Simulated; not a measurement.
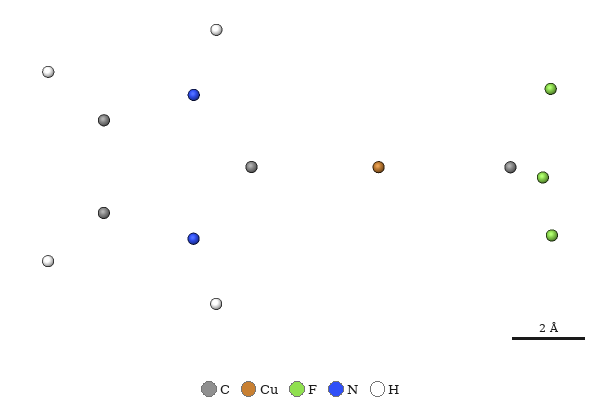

**Figure 1.** The input geometry (stick view, seen on its broad side).

**Single-point calculation of C$_{4}$H$_{4}$CuF$_{3}$N$_{2}$**

System: C$_{4}$H$_{4}$CuF$_{3}$N$_{2}$.
Method: RKS r2SCAN/def2-mTZVPP.

Some settings of this run were made unusual or wrong on purpose. The geometry comes from this level: PBE-D4/def2-SVP.

Input file:
```yaml
crystal:
  periodic: [false, false, false]
  atoms:
    - {symbol: C, position_ang: [-0.008690, -0.009534, 0.780044]}
    - {symbol: C, position_ang: [0.464193, -1.231556, 4.914324]}
    - {symbol: C, position_ang: [-0.510882, 1.170421, 4.923089]}
    - {symbol: C, position_ang: [0.032300, 0.041931, -6.480520]}
    - {symbol: Cu, position_ang: [0.007978, 0.012219, -2.786448]}
    - {symbol: F, position_ang: [-2.065361, -1.061507, -7.576884]}
    - {symbol: F, position_ang: [2.060365, -1.215529, -7.544401]}
    - {symbol: F, position_ang: [0.130041, 2.434979, -7.525411]}
    - {symbol: N, position_ang: [0.742588, -1.882226, 2.393144]}
    - {symbol: N, position_ang: [-0.771413, 1.846720, 2.406782]}
    - {symbol: H, position_ang: [1.430452, -3.566341, 1.753751]}
    - {symbol: H, position_ang: [0.967272, -2.492425, 6.472521]}
    - {symbol: H, position_ang: [-1.025027, 2.415297, 6.490507]}
    - {symbol: H, position_ang: [-1.453816, 3.537609, 1.779483]}
basis:
  gaussian: {orbitals: def2-mTZVPP, final_grid: {core_spheres: 5, valence_spheres: 4, degree: 11}}
hamiltonian: {xc: {name: r2SCAN}}
scf: {omitted_lower_state_checks: [starts]}
```

Hardware: 4 threads of Arm Neoverse V2, 23 GiB of memory available, shared host.

Launched with:
```bash
dft run in.yaml --threads 4 --pin off --events-out ev --progress --plain --max-ram 4787MiB
```

Output:
```
Functional definition: r2SCAN
  name "r2SCAN"
  cite "Furness, Kaplan, Ning, Perdew & Sun, J. Phys. Chem. Lett. 11, 8208 (2020) doi:10.1021/acs.jpclett.0c02405"
  cite "Furness, Kaplan, Ning, Perdew & Sun, J. Phys. Chem. Lett. 11, 9248 (2020) doi:10.1021/acs.jpclett.0c03077"
  parent r2scan
  parameter k0 = 0.174
  parameter k1 = 0.065
  parameter a1 = 4.9479
  exchange = r2scan_x(k0 = k0, k1 = k1, a1 = a1)
  correlation = r2scan_c
these checks for a lower state are left out or cut short: starts
2111 factors; their error is unknown
mean field evaluation 1: about -59849.9225 eV, gradient 1.7e2 eV
mean field evaluation 2: about -58159.3516 eV, gradient 4.6e2 eV
mean field evaluation 4: about -57161.1647 eV, gradient 5.4e2 eV
mean field evaluation 8: about -59922.6738 eV, gradient 1.3e1 eV
mean field evaluation 16: about -59924.2020 eV, gradient 2.0e-1 eV
mean field evaluation 32: about -59924.2021 eV, gradient 2.9e-5 eV
mean field -59924.20210109 eV, -2202.1738091320 hartree, gradient 5.3e-6 eV, S^2 0.000000; 0 other end points of the search recorded, 0 dependent functions left out
reference -59924.20212804 eV, -2202.1738101224 hartree; 49, 49 occupied and 200, 200 virtual orbitals, 2111 factors
Total energy: -59924.20212804 eV, -2202.1738101224 hartree
Checks for a lower state left out: starts
```

Outcome:

```csv
quantity,value
outcome,converged
total energy,−59924.2021 eV
SCF solution under orbital rotations,stable
wall time,14 s (CPU time 50 s)
peak memory,0.59 GiB
```

A setting was made wrong on purpose: the coordinates are scaled as if typed in the wrong unit. The program still converged; that alone doesn't make its numbers results for the intended system.
